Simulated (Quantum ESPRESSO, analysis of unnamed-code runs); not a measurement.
# ZnS (F-43m):H_S (+1), modes by finite differences (Quantum ESPRESSO)

Aim: the highest vibrational modes at H_S in ZnS (F-43m), charge +1, from forces under small displacements. Model: a cell of 54 host atoms with 1 S taken out and 1 H put in.

Program: Quantum ESPRESSO 7.5. Level of theory: Quantum ESPRESSO plane-wave DFT, PBE, GBRV 1.5 PBE potentials; relaxation and finite-displacement force constants of a defect supercell. Results are calculated unless marked as measured.

## (1) The structure

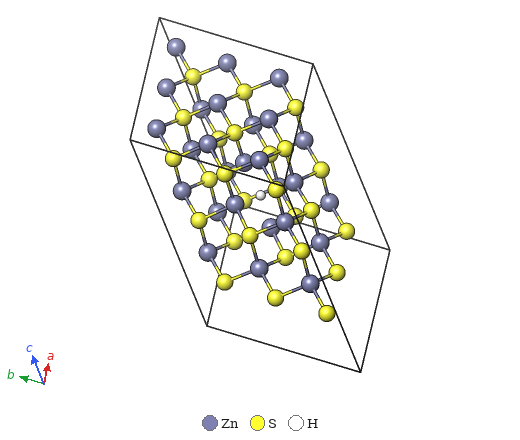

The cell as given, from a free direction (zinc blue, sulfur yellow, hydrogen white).

The cell holds 54 atoms: 27 Zn, 26 S and 1 H. Cell: a = 11.539 Å, b = 11.539 Å, c = 11.539 Å, α = 60.0°, β = 60.0°, γ = 60.0°. It derives from ZnS. Nearest the centre at fractional (0.250, 0.583, 0.583): H10 at 0.04 Å, Zn17 at 2.21 Å, Zn29 at 2.32 Å, Zn33 at 2.33 Å, Zn35 at 2.43 Å, S16 at 3.83 Å, S26 at 3.84 Å, S6 at 3.84 Å. The cell carries charge +1.

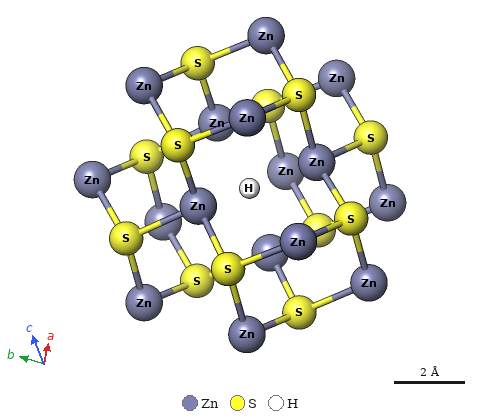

The atoms within 5 Å of the centre.

The host's cell was relaxed beforehand at this level; the supercell's shortest repeat is 11.5 Å, and it is sampled at the zone centre.

## (2) Relaxation

Harmonic modes want a structure without forces; the start is slightly displaced and has no symmetry.

File pw.in:

```
&CONTROL
  calculation = 'relax'
  prefix = 'pwscf'
  outdir = './tmp'
  pseudo_dir = './pseudo'
  tprnfor = .true.
  disk_io = 'low'
  nstep = 90
  forc_conv_thr = 0.00047
  etot_conv_thr = 0.0001
/
&SYSTEM
  ibrav = 0
  A = 11.53883227
  nat = 54
  ntyp = 3
  ecutwfc = 45
  ecutrho = 360
  nbnd = 356
  occupations = 'smearing'
  smearing = 'fd'
  degauss = 0.00073499
  tot_charge = 1
  nosym = .true.
/
&ELECTRONS
  conv_thr = 5d-08
  electron_maxstep = 100
  mixing_beta = 0.5
/
&IONS
  ion_dynamics = 'bfgs'
/
ATOMIC_SPECIES
Zn    65.3800 zn_pbe_v1.uspp.F.UPF
S     32.0600 s_pbe_v1.4.uspp.F.UPF
H      1.0080 h_pbe_v1.4.uspp.F.UPF
CELL_PARAMETERS alat
   0.0000000000    0.7071067810    0.7071067810
   0.7071067810    0.0000000000    0.7071067810
   0.7071067810    0.7071067810    0.0000000000
ATOMIC_POSITIONS alat
Zn     0.0000015991    0.0003883567   -0.0003563678
S      0.3523956583    0.3529623375    0.3522642914
Zn     0.2357804445    0.2374444842   -0.0006398479
S      0.5884490594    0.5898924250    0.3540173287
Zn     0.4715415548    0.4701949511   -0.0000380261
S      0.8258617763    0.8232104884    0.3529585091
Zn     0.2332307502   -0.0016763452    0.2333080817
S      0.5889500422    0.3519057630    0.5896082832
Zn     0.4716082905    0.2354592579    0.2324305778
H      0.8214565198    0.5889404048    0.5899921356
Zn     0.7051176684    0.4707834614    0.2344302264
S      1.0596087169    0.8263370351    0.5882058895
Zn     0.4713622438    0.0011496699    0.4706458645
S      0.8248127033    0.3536969893    0.8250408248
Zn     0.7055142596    0.2358012395    0.4731709344
S      1.0586489480    0.5903728124    0.8251130664
Zn     0.9386396177    0.4844068105    0.4763590496
S      1.2948034064    0.8250547792    0.8257075835
Zn    -0.0002454089    0.2365900152    0.2356157906
S      0.3544207845    0.5911256701    0.5883773181
Zn     0.2359663320    0.4708022402    0.2358677040
S      0.5877123475    0.8242048433    0.5890006043
Zn     0.4725728762    0.7085955218    0.2339817295
S      0.8239249093    1.0615011189    0.5866655883
Zn     0.2351001589    0.2355757914    0.4730385876
S      0.5901518471    0.5888302871    0.8244787779
Zn     0.4710792771    0.4733850453    0.4708481061
S      0.8245631393    0.8254162622    0.8248009146
Zn     0.7058244747    0.6998655772    0.4713296335
S      1.0600835344    1.0621760889    0.8258068989
Zn     0.4713731350    0.2365711277    0.7066649648
S      0.8263256315    0.5892486316    1.0614185442
Zn     0.6987162445    0.4736578686    0.6961338068
S      1.0580143289    0.8245621039    1.0594903032
Zn     0.9438753502    0.7216972303    0.7017007540
S      1.2955513312    1.0609271881    1.0613010682
Zn    -0.0002293205    0.4711368198    0.4723176932
S      0.3542292487    0.8236141758    0.8248549788
Zn     0.2357481318    0.7057359950    0.4717423006
S      0.5881403432    1.0619238176    0.8252084728
Zn     0.4715206154    0.9420407292    0.4712503329
S      0.8223609244    1.2948916494    0.8254295878
Zn     0.2329352121    0.4725050764    0.7048369285
S      0.5902393793    0.8238588003    1.0616728274
Zn     0.4715747518    0.7051089598    0.7087306222
S      0.8268320703    1.0605746279    1.0603040918
Zn     0.7068989606    0.9415413840    0.7085348979
S      1.0599544347    1.2962958864    1.0596289193
Zn     0.4705906518    0.4697435313    0.9444431789
S      0.8247576038    0.8262135689    1.2963797533
Zn     0.7062040854    0.7066821038    0.9420807644
S      1.0606705180    1.0601723403    1.2959725461
Zn     0.9410169518    0.9417601753    0.9449592471
S      1.2954898567    1.2949921539    1.2968009420
K_POINTS gamma
```

Command:

```sh
$ OMP_NUM_THREADS=1 mpirun -n 4 pw.x -in pw.in > pw.out
```

What it wrote:

```text
[shortened: banners, details of potentials and solvers, and blank lines are left out]
     gamma-point specific algorithms are used
     one sub-group per band group will be used
     scalapack distributed-memory algorithm (size of sub-group:  2*  2 procs)
     bravais-lattice index     =            0
     lattice parameter (alat)  =      21.8052  a.u.
     unit-cell volume          =    7331.0669 (a.u.)^3
     number of atoms/cell      =           54
     number of atomic types    =            3
     number of electrons       =       696.00
     number of Kohn-Sham states=          356
     kinetic-energy cutoff     =      45.0000  Ry
     charge density cutoff     =     360.0000  Ry
     scf convergence threshold =      5.0E-08
     mixing beta               =       0.5000
     number of iterations used =            8  plain     mixing
     energy convergence thresh.=      1.0E-04
     force convergence thresh. =      4.7E-04
     Exchange-correlation=  SLA  PW   PBX  PBC
                           (   1   4   3   4   0   0   0)
     nstep                     =           90
     crystal axes: (cart. coord. in units of alat)
               a(1) = (   0.000000   0.707107   0.707107 )
               a(2) = (   0.707107   0.000000   0.707107 )
               a(3) = (   0.707107   0.707107   0.000000 )
     PseudoPot. # 1 for Zn read from file:
     zn_pbe_v1.uspp.F.UPF
     Pseudo is Ultrasoft, Zval = 20.0
[...]
PseudoPot. # 2 for S  read from file:
     s_pbe_v1.4.uspp.F.UPF
     Pseudo is Ultrasoft + core correction, Zval =  6.0
[...]
PseudoPot. # 3 for H  read from file:
     h_pbe_v1.4.uspp.F.UPF
     Pseudo is Ultrasoft, Zval =  1.0
     atomic species   valence    mass     pseudopotential
     Zn               20.00    65.38000     Zn( 1.00)
     S                 6.00    32.06000     S ( 1.00)
     H                 1.00     1.00800     H ( 1.00)
     No symmetry found
     site n.     atom                  positions (alat units)
         1        Zn     tau(   1) = (   0.0000016   0.0003884  -0.0003564  )
         2        S      tau(   2) = (   0.3523957   0.3529623   0.3522643  )
         3        Zn     tau(   3) = (   0.2357804   0.2374445  -0.0006398  )
         4        S      tau(   4) = (   0.5884491   0.5898924   0.3540173  )
[...]
number of k points=     1  Fermi-Dirac smearing, width (Ry)=  0.0007
                       cart. coord. in units 2pi/alat
        k(    1) = (   0.0000000   0.0000000   0.0000000), wk =   2.0000000
     Dense  grid:   422547 G-vectors     FFT dimensions: ( 135, 135, 135)
     Smooth grid:   149523 G-vectors     FFT dimensions: (  96,  96,  96)
     starting charge     696.9952, renormalised to     696.0000
     Self-consistent Calculation
     iteration #  1     ecut=    45.00 Ry     beta= 0.50
     total energy              =  -13092.12983549 Ry
     estimated scf accuracy    <       2.68986346 Ry
     iteration #  2     ecut=    45.00 Ry     beta= 0.50
     total energy              =  -13092.73469688 Ry
     estimated scf accuracy    <       0.36214808 Ry
     iteration #  3     ecut=    45.00 Ry     beta= 0.50
     total energy              =  -13092.80700806 Ry
     estimated scf accuracy    <       0.06034125 Ry
[...]
[... 431 further cycles ...]
[...]
estimated scf accuracy    <       0.00000015 Ry
     iteration #  4     ecut=    45.00 Ry     beta= 0.50
     total energy              =  -13092.86894450 Ry
     estimated scf accuracy    <       0.00000003 Ry
     iteration #  5     ecut=    45.00 Ry     beta= 0.50
     total energy              =  -13092.86894450 Ry
     estimated scf accuracy    <          2.7E-09 Ry
     iteration #  6     ecut=    45.00 Ry     beta= 0.50
     End of self-consistent calculation
          k = 0.0000 0.0000 0.0000 ( 18731 PWs)   bands (ev):
  -118.9980-118.9977-118.6531-118.6528-118.5706-118.5539-118.5526-118.5165
  -118.5165-118.5164-118.5159-118.5030-118.5021-118.5021-118.5017-118.5013
  -118.4850-118.4849-118.4848-118.4847-118.4400-118.4391-118.4382-118.4367
  -118.4363-118.4240-118.4240 -73.2477 -73.2475 -73.1248 -73.1245 -73.1238
   -73.1234 -72.8379 -72.8367 -72.8158 -72.8154 -72.8085 -72.8085 -72.7514
   -72.7362 -72.7329 -72.7282 -72.7267 -72.7252 -72.7239 -72.7189 -72.7179
   -72.6944 -72.6941 -72.6940 -72.6937 -72.6843 -72.6842 -72.6840 -72.6835
   -72.6808 -72.6807 -72.6805 -72.6804 -72.6803 -72.6800 -72.6799 -72.6798
[...]
the Fermi energy is     7.8840 ev
!    total energy              =  -13092.86894450 Ry
     estimated scf accuracy    <          3.1E-10 Ry
     smearing contrib. (-TS)   =       0.00000000 Ry
     internal energy E=F+TS    =  -13092.86894450 Ry
     The total energy is F=E-TS. E is the sum of the following terms:
     one-electron contribution =  -12416.66598564 Ry
     hartree contribution      =    6381.76069746 Ry
     xc contribution           =   -1360.28489126 Ry
     ewald contribution        =   -5697.67876506 Ry
     convergence has been achieved in   6 iterations
     Forces acting on atoms (cartesian axes, Ry/au):
     atom    1 type  1   force =    -0.00011515    0.00010891   -0.00001406
     atom    2 type  2   force =    -0.00001135   -0.00025720    0.00027320
     atom    3 type  1   force =     0.00007588    0.00012839   -0.00012221
     atom    4 type  2   force =    -0.00002210   -0.00000910   -0.00014327
[...]
Total force =     0.002119     Total SCF correction =     0.000078
     Energy error            =      1.5E-05 Ry
     Gradient error          =      6.1E-04 Ry/Bohr
     number of scf cycles    =  59
     number of bfgs steps    =  57
     energy             old  =  -13092.8689297403 Ry
     energy             new  =  -13092.8689445042 Ry
     CASE: energy            _new < energy            _old
     new trust radius        =       0.0041883982 bohr
     new conv_thr            =       0.0000000005 Ry
ATOMIC_POSITIONS (alat)
Zn              -0.0004792246       -0.0000763716        0.0004059299
S                0.3536749621        0.3532364046        0.3526258401
Zn               0.2356171396        0.2368149847       -0.0040068858
S                0.5909786042        0.5872808446        0.3542560205
[...]
Self-consistent Calculation
     iteration #  1     ecut=    45.00 Ry     beta= 0.50
     total energy              =  -13092.86895417 Ry
     estimated scf accuracy    <       0.00000321 Ry
     iteration #  2     ecut=    45.00 Ry     beta= 0.50
     total energy              =  -13092.86895473 Ry
     estimated scf accuracy    <       0.00000075 Ry
     iteration #  3     ecut=    45.00 Ry     beta= 0.50
     total energy              =  -13092.86895487 Ry
     estimated scf accuracy    <       0.00000014 Ry
     iteration #  4     ecut=    45.00 Ry     beta= 0.50
     total energy              =  -13092.86895489 Ry
     estimated scf accuracy    <       0.00000002 Ry
     iteration #  5     ecut=    45.00 Ry     beta= 0.50
     total energy              =  -13092.86895490 Ry
     estimated scf accuracy    <          2.2E-09 Ry
     iteration #  6     ecut=    45.00 Ry     beta= 0.50
     End of self-consistent calculation
          k = 0.0000 0.0000 0.0000 ( 18731 PWs)   bands (ev):
  -118.9973-118.9969-118.6530-118.6527-118.5703-118.5532-118.5529-118.5169
  -118.5168-118.5167-118.5162-118.5024-118.5021-118.5018-118.5014-118.5011
  -118.4856-118.4850-118.4850-118.4845-118.4410-118.4391-118.4380-118.4366
  -118.4365-118.4246-118.4241 -73.2471 -73.2467 -73.1241 -73.1238 -73.1229
   -73.1226 -72.8377 -72.8367 -72.8158 -72.8154 -72.8084 -72.8084 -72.7512
   -72.7358 -72.7327 -72.7274 -72.7272 -72.7246 -72.7243 -72.7184 -72.7179
   -72.6947 -72.6945 -72.6943 -72.6940 -72.6847 -72.6844 -72.6843 -72.6838
   -72.6815 -72.6808 -72.6807 -72.6806 -72.6802 -72.6797 -72.6797 -72.6794
[...]
the Fermi energy is     7.8840 ev
!    total energy              =  -13092.86895490 Ry
     estimated scf accuracy    <          2.4E-10 Ry
     smearing contrib. (-TS)   =       0.00000000 Ry
     internal energy E=F+TS    =  -13092.86895490 Ry
     The total energy is F=E-TS. E is the sum of the following terms:
     one-electron contribution =  -12416.66156360 Ry
     hartree contribution      =    6381.75887018 Ry
     xc contribution           =   -1360.28472418 Ry
     ewald contribution        =   -5697.68153730 Ry
     convergence has been achieved in   6 iterations
     Forces acting on atoms (cartesian axes, Ry/au):
     atom    1 type  1   force =    -0.00004804    0.00015739   -0.00003656
     atom    2 type  2   force =     0.00007232   -0.00015257    0.00019094
     atom    3 type  1   force =     0.00001702    0.00010217   -0.00007200
     atom    4 type  2   force =    -0.00012342    0.00001242   -0.00032658
[...]
Total force =     0.001968     Total SCF correction =     0.000065
     Energy error            =      1.0E-05 Ry
     Gradient error          =      4.3E-04 Ry/Bohr
     bfgs converged in  60 scf cycles and  58 bfgs steps
     (criteria: energy <  1.0E-04 Ry, force <  4.7E-04 Ry/Bohr)
     End of BFGS Geometry Optimization
     Final energy             =  -13092.8689548981 Ry
Begin final coordinates
ATOMIC_POSITIONS (alat)
Zn              -0.0004792246       -0.0000763716        0.0004059299
S                0.3536749621        0.3532364046        0.3526258401
Zn               0.2356171396        0.2368149847       -0.0040068858
S                0.5909786042        0.5872808446        0.3542560205
[...]
End final coordinates
   JOB DONE.
```

Elapsed: 85 min, on 4 MPI ranks of Arm Neoverse V1, shared host; peak memory 2.5 GiB; 5.7 h of CPU time.

Relaxation path (22 of 60):

```csv
step,energy less that of the first step (eV)
0,0.0000
3,-0.3968
6,-0.4364
8,-0.4549
11,-0.4729
14,-0.5088
17,-0.5748
20,-0.6143
22,-0.6239
25,-0.6351
28,-0.6454
31,-0.6504
34,-0.6547
37,-0.6619
39,-0.6703
42,-0.6882
45,-0.7160
48,-0.7240
51,-0.7303
53,-0.7326
56,-0.7347
59,-0.7353
```

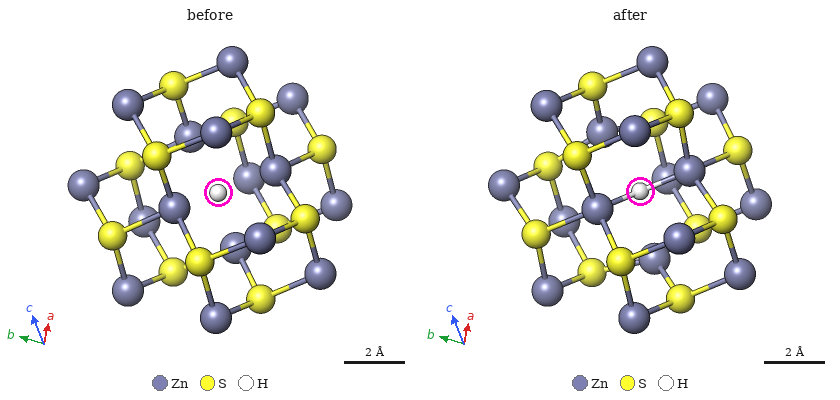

Before and after: the atoms that start within 5 Å of the centre. H10, which moves most, is ringed if it is among them.

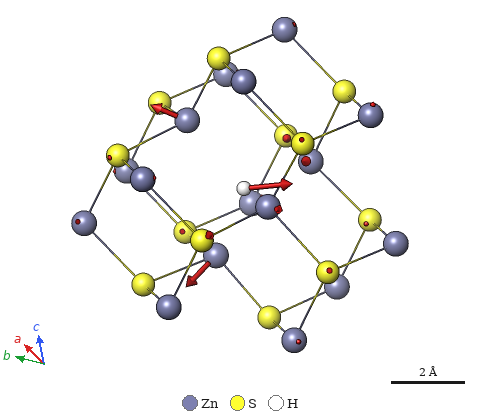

Displacements in the relaxation near the centre, exaggerated; the longest in the cell stands for 0.68 Å.

The atoms that moved most (Å):

```csv
atom,dx,dy,dz,length
H10,0.027,0.012,-0.678,0.679
Zn33,-0.176,-0.287,0.403,0.525
Zn35,0.244,0.100,0.341,0.432
Zn29,0.160,-0.064,-0.007,0.172
S52,-0.102,0.103,-0.045,0.151
Zn17,-0.122,0.019,-0.062,0.139
S22,0.093,-0.070,-0.048,0.126
Zn45,-0.002,0.036,-0.066,0.076
```

From the first step to the last the energy fell by 0.735 eV, and the largest move was 0.68 Å (H10).

## (3) Displaced atoms

Forces at +u and −u give one row of force constants by a central difference; the threshold is tighter, since small differences of forces are read.

5 atoms, the light atom and those nearest to it (H10, Zn17, Zn29, Zn33 and Zn35) are moved by ±0.015 Å along x, y and z, one at a time: 30 runs. The first:

File pw.in:

```
&CONTROL
  calculation = 'scf'
  prefix = 'pwscf'
  outdir = './tmp'
  pseudo_dir = './pseudo'
  tprnfor = .true.
  disk_io = 'low'
/
&SYSTEM
  ibrav = 0
  A = 11.53883227
  nat = 54
  ntyp = 3
  ecutwfc = 45
  ecutrho = 360
  nbnd = 356
  occupations = 'smearing'
  smearing = 'fd'
  degauss = 0.00073499
  tot_charge = 1
  nosym = .true.
/
&ELECTRONS
  conv_thr = 1d-09
  electron_maxstep = 100
  mixing_beta = 0.5
  startingpot = 'file'
  startingwfc = 'file'
/
ATOMIC_SPECIES
Zn    65.3800 zn_pbe_v1.uspp.F.UPF
S     32.0600 s_pbe_v1.4.uspp.F.UPF
H      1.0080 h_pbe_v1.4.uspp.F.UPF
CELL_PARAMETERS alat
   0.0000000000    0.7071067810    0.7071067810
   0.7071067810    0.0000000000    0.7071067810
   0.7071067810    0.7071067810    0.0000000000
ATOMIC_POSITIONS alat
Zn    -0.0004792246   -0.0000763716    0.0004059299
S      0.3536749621    0.3532364046    0.3526258401
[... 7 atom lines left out ...]
H      0.8250732485    0.5899857978    0.5312246123
[... 6 atom lines left out ...]
Zn     0.9280234882    0.4860461999    0.4709738142
[... 11 atom lines left out ...]
Zn     0.7196818307    0.6943083536    0.4707305845
[... 3 atom lines left out ...]
Zn     0.6834335323    0.4487591304    0.7310284828
[... 1 atom line left out ...]
Zn     0.9650606737    0.7303866057    0.7312953203
[... 16 atom lines left out ...]
S      1.0518661672    1.0690911211    1.2921069126
[... 1 atom line left out ...]
S      1.2959752467    1.2969708316    1.2961635007
K_POINTS gamma
```

What it wrote:

```text
[shortened: banners, details of potentials and solvers, and blank lines are left out]
[banner, memory and clock lines left out]
     gamma-point specific algorithms are used
     one sub-group per band group will be used
     bravais-lattice index     =            0
     lattice parameter (alat)  =      21.8052  a.u.
     unit-cell volume          =    7331.0669 (a.u.)^3
     number of atoms/cell      =           54
     number of atomic types    =            3
     number of electrons       =       696.00
     number of Kohn-Sham states=          356
     kinetic-energy cutoff     =      45.0000  Ry
     charge density cutoff     =     360.0000  Ry
     scf convergence threshold =      1.0E-09
     mixing beta               =       0.5000
     number of iterations used =            8  plain     mixing
     Exchange-correlation=  SLA  PW   PBX  PBC
                           (   1   4   3   4   0   0   0)
     crystal axes: (cart. coord. in units of alat)
[...]
Smooth grid:   149523 G-vectors     FFT dimensions: (  96,  96,  96)
     The initial density is read from file :
     ./tmp/pwscf.save/charge-density
     Self-consistent Calculation
     iteration #  1     ecut=    45.00 Ry     beta= 0.50
     total energy              =  -13092.86885673 Ry
     estimated scf accuracy    <       0.00050881 Ry
     iteration #  2     ecut=    45.00 Ry     beta= 0.50
[...]
total energy              =  -13092.86894248 Ry
     estimated scf accuracy    <          2.9E-09 Ry
     iteration #  8     ecut=    45.00 Ry     beta= 0.50
[...]
k = 0.0000 0.0000 0.0000 ( 18731 PWs)   bands (ev):
[...]
the Fermi energy is     7.8836 ev
!    total energy              =  -13092.86894248 Ry
     estimated scf accuracy    <          5.5E-10 Ry
[...]
convergence has been achieved in   8 iterations
     Forces acting on atoms (cartesian axes, Ry/au):
     atom    1 type  1   force =    -0.00004921    0.00014538   -0.00005513
[...]
Total force =     0.002559     Total SCF correction =     0.000088
```

Run time: 82 s. Hardware: 4 MPI ranks; peak memory 2.3 GiB; 5.5 min of CPU time.

Force on H10 when it is itself moved (eV/Å):

```csv
move,Fx,Fy,Fz
−x,0.0426,-0.0198,0.0046
+x,-0.0292,0.0132,0.0048
−y,-0.0098,0.0326,0.0048
+y,0.0232,-0.0392,0.0046
−z,0.0066,-0.0032,0.0326
+z,0.0068,-0.0034,-0.0244
```

The 30 runs took 56 min together.

## (4) The modes

The force constants among the moved atoms are symmetrised, corrected on the diagonal by the sum over all atoms, weighted by the masses and diagonalised.

Frequencies (cm⁻¹): 93, 96, 99, 143, 144, 150, 167, 168, 200, 201, 203, 204, 591, 719, 972.

The highest, neighbours within 1.3 cm⁻¹ together:

| mode (cm⁻¹) | modes | mostly on | share |
| --- | --- | --- | --- |
| 972 | 1 | H10 | 1.00 |
| 719 | 1 | H10 | 0.99 |
| 591 | 1 | H10 | 1.00 |
| 204 | 2 | 2 Zn atoms | 1.00 |
| 200 | 2 | 2 Zn atoms | 0.99 |
| 167 | 2 | 2 Zn atoms | 0.99 |
| 150 | 1 | 2 Zn atoms | 0.98 |
| 143 | 2 | 2 Zn atoms | 0.99 |

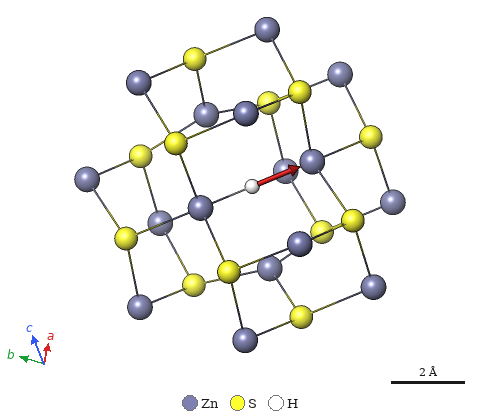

Displacements in the mode at 972 cm⁻¹; arrows are exaggerated.

With one mass changed (modes that lie mostly on that atom and can be followed):

| atom | new mass (u) | mode (cm⁻¹) | with the new mass (cm⁻¹) | old over new |
| --- | --- | --- | --- | --- |
| H10 | 2.014 | 972 | 688 | 1.413 |
| H10 | 2.014 | 719 | 511 | 1.407 |
| H10 | 2.014 | 592 | 419 | 1.411 |

## (5) Outcome

| Item | Value |
| --- | --- |
| atoms displaced | 5 |
| highest modes | 972, 719, 591, 204 (2 modes) cm⁻¹ |
| highest mode lies on | H10, share 1.00 |

The highest mode lies at 972 cm⁻¹, with a share of 1.00 on H10. In the relaxed cell the nearest neighbours of H10 are Zn17 at 1.84 Å, Zn29 at 1.84 Å and Zn33 at 3.25 Å. A mass of 2.01 u on H10 moves the 972 cm⁻¹ mode to 688 cm⁻¹, a ratio of 1.413 against 1.414 for the atom alone on a fixed wall. The host's spectrum isn't part of this session; modes inside it are discrete here only because the other atoms are held. The runs told in this session's steps took 2.4 h of wall time together, on 4 MPI ranks. Limits: harmonic modes at zero temperature, one cell at the zone centre, and PBE's own bond lengths, which move frequencies by a few per cent; hydrogen in a bridge or a short hydrogen bond is strongly anharmonic, and modes on the outer displaced atoms depend on the cut.

[Logs are printed without paths, hosts, clocks, repeated set-up lines and the standing remarks that a program may print on its own settings, such as how far it seeks lower states.]

[Hosts, paths, dates, database ids (printed as entryN), source tags and the programs' standing remarks are cut or masked in the printed files.]
